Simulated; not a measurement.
# H on the Br site in KBr: how the atoms around it move

H on the Br site in KBr, a crystal with space group Fm3̄m: neutral, in a supercell of 54 atoms. The atoms were relaxed with PBEsol.

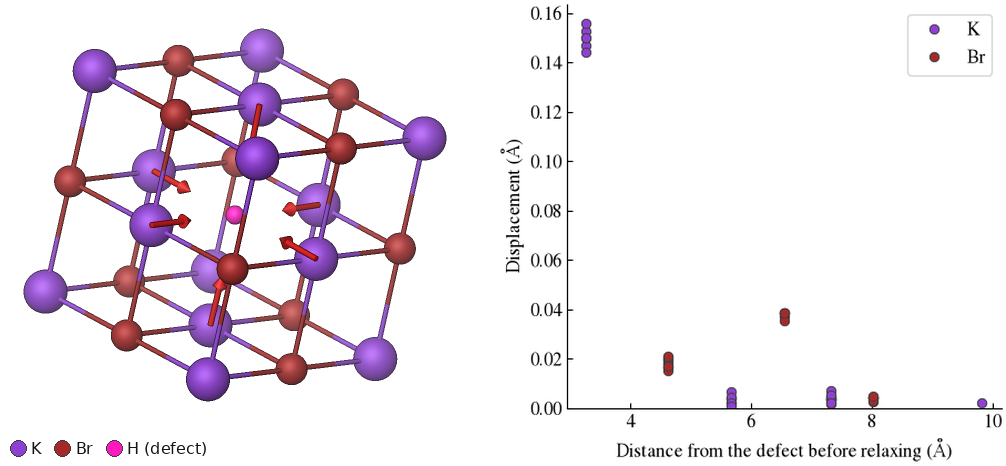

Left: the surroundings of the defect before relaxing, with arrows 10 times as long as the displacements. Right: how far each other atom moves.

The nearest neighbours of the H atom are six K. Their distance from it shrinks from 3.27 to 3.13 Å on average. The largest displacement of another atom is 0.16 Å; beyond 6.9 Å, half the shortest distance between a defect and its periodic image, no atom moves by more than 0.01 Å.

Measured cost: 78 s on 8 threads of Arm Neoverse N1, shared host (relaxation of atoms, PBEsol, K27HBr26, 54 atoms, k-mesh 1×1×1, cutoff 420 eV).
